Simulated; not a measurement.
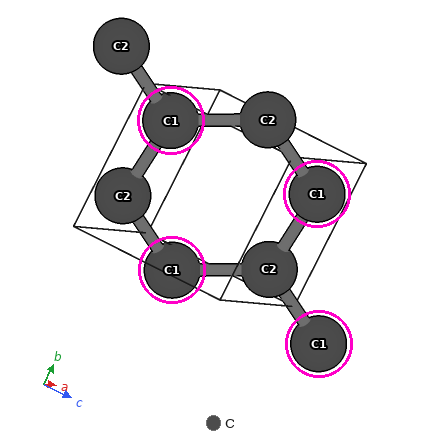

The system is C (Fmmm, No. 69; 2 atoms in the cell); the picture shows the reference structure. 
- Atom C1 is moved over a plane while all other atoms and the cell stay fixed (its periodic images move with it) (x along [1 0 0], y along [0 1 0], z along [0 0 1] of the conventional cell).
- Coordinates scanned: (1) shift of C1 along the Cartesian direction [1 1 0]; (2) shift of C1 along z.
- The scan uses a 5 × 5 grid; 15 points were computed and 10 follow by symmetry.
- Points are written as (first, second).
- Energies: eV per cell, counted from the lowest grid point.
- The reference cell is the one listed in the database, not relaxed at this level.
- All numbers below come from DFT r2SCAN, scalar-relativistic, plane waves, PAW. Settings: cutoff 500 eV, k-mesh 14×14×14, gaussian smearing 0.05 eV, no spin polarisation.

Its coordinates:

```xyz
2
Lattice="0.0000 2.1270 3.3480 1.2280 0.0000 3.3480 1.2280 2.1270 0.0000" Properties=species:S:1:pos:R:3 pbc="T T T"
C     1.2280    0.7090    3.3480
C     1.2280    3.5450    3.3480
```

Range: shift of C1 along the Cartesian direction [1 1 0] from −0.6 to 0.6 Å; shift of C1 along z from −0.6 to 0.6 Å.

> Predict the map.

The lowest grid point is at (0.0 Å, 0.0 Å). It is the only kind of minimum in the scanned range. The highest grid point, (0.6 Å, 0.0 Å), lies 18.9 eV above the lowest. Near the minimum the curvatures are about 18 and 54 eV/Å² along the soft and the stiff direction.

```tsv
second ↓, first →	−0.6	−0.3	0.0	0.3	0.6
0.6	5.0	3.7	3.1	4.1	9.5
0.3	5.0	2.3	0.8	3.2	15.2
0.0	5.2	1.9	0.0	3.0	18.9
−0.3	5.0	2.3	0.8	3.2	15.2
−0.6	5.0	3.7	3.1	4.1	9.5
```

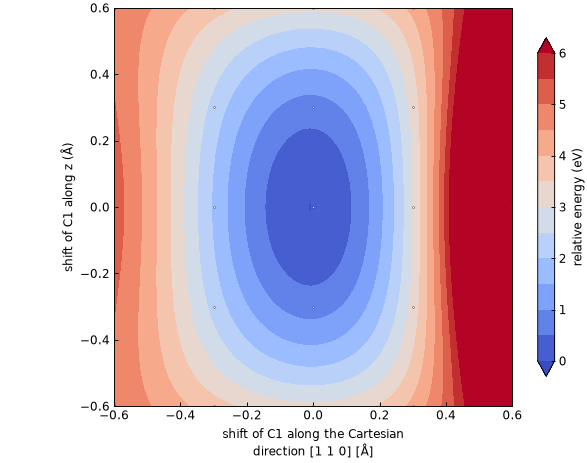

Drawn: filled contours, dots at the grid points, one colour for all values above the top of the scale. Between grid points the surface is interpolated.
